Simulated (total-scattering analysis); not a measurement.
# From S(Q) to G(r): range and window, shown on water

The sample is water at 290 K, 1200 atoms in a periodic box. The method: classical molecular dynamics, SPC/E water (Berendsen, Grigera and Straatsma, J. Phys. Chem. 91, 6269 (1987)). The density is 1.00 g/cm³. All curves are averages over 12.5 ps.

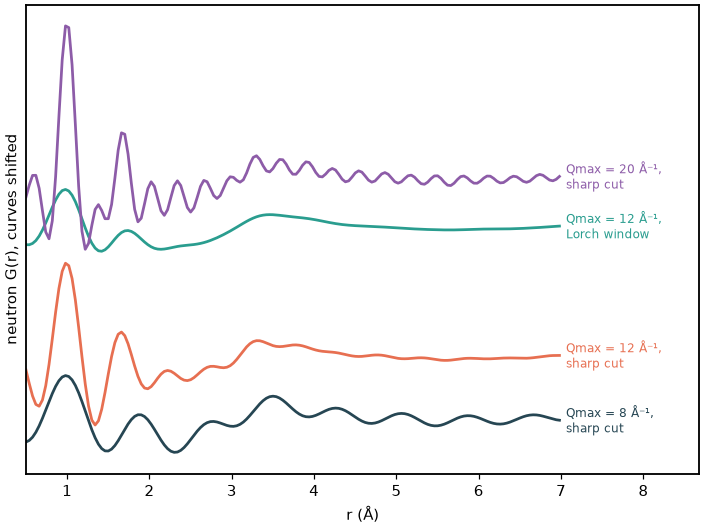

G(r) is the sine transform of Q(S(Q) − 1), and S(Q) is only known up to some Qmax. With a sharp cut and a larger Qmax narrow peaks get sharper: the one at 0.98 Å rises from 1.8 Å⁻² at 8 Å⁻¹ to 6.5 Å⁻² at 20 Å⁻¹.

Values given without a source come from calculations.

Cost of the run (LAMMPS, dynamics of 48800 steps in all, H2O, 1200 atoms): 3.5 min of wall time on 1 thread of Arm Neoverse V2, shared host.
